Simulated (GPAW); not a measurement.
# Optical response of TlCl

TlCl, cubic, space group Pm3̄m (No. 221), with a = 3.834 Å. The run used LDA in GPAW, with local fields in the random-phase approximation (RPA), on a mesh of 10 × 10 × 10 k-points, with Lorentzian lines of 0.20 eV full width, widened afterwards by a Gaussian of 0.49 eV to dampen the ripples of the k-mesh.

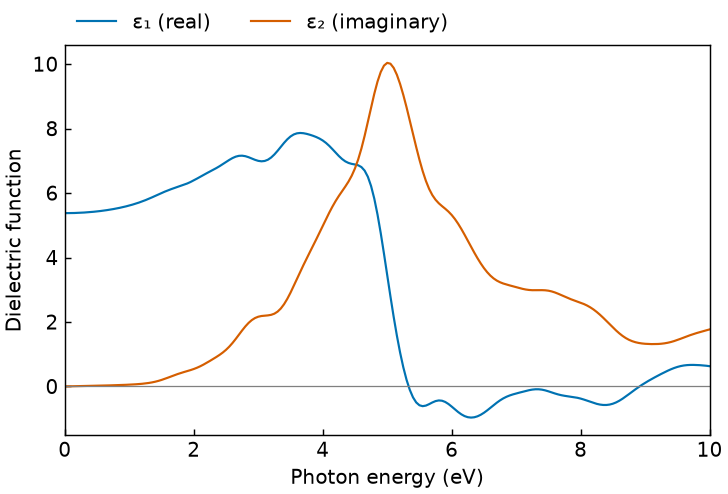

**What refractive index does the plot give for light well below the gap?** √5.37 = 2.32.

**At which photon energy is ε₂ largest?** At 5.0 eV.

Small bumps, above all near the onset, can be left over from the k-mesh. Excitons are missing, so measured absorption is stronger near its onset. Two errors of the gap work against each other: LDA as a rule makes it too small, and leaving out spin–orbit coupling, which is sizeable for Tl, as a rule makes it too large.

Values given without a source come from calculations.

Wall times in the study that this comes from, which may hold more runs than are used here (GPAW, LDA, TlCl, 2 atoms, cutoff 400 eV), all on 1 thread of Arm Neoverse V1, shared host:

| run | k-mesh | local-field cutoff | wall time |
| --- | --- | --- | --- |
| SCF | 6×6×6 | – | 4.9 s |
| states at fixed density | 10×10×10 | – | 65 s |
| dielectric function | 10×10×10 | 50 eV | 8.3 s |

Each time is that of one step. Some steps read the files of earlier runs, which need not all be listed here.
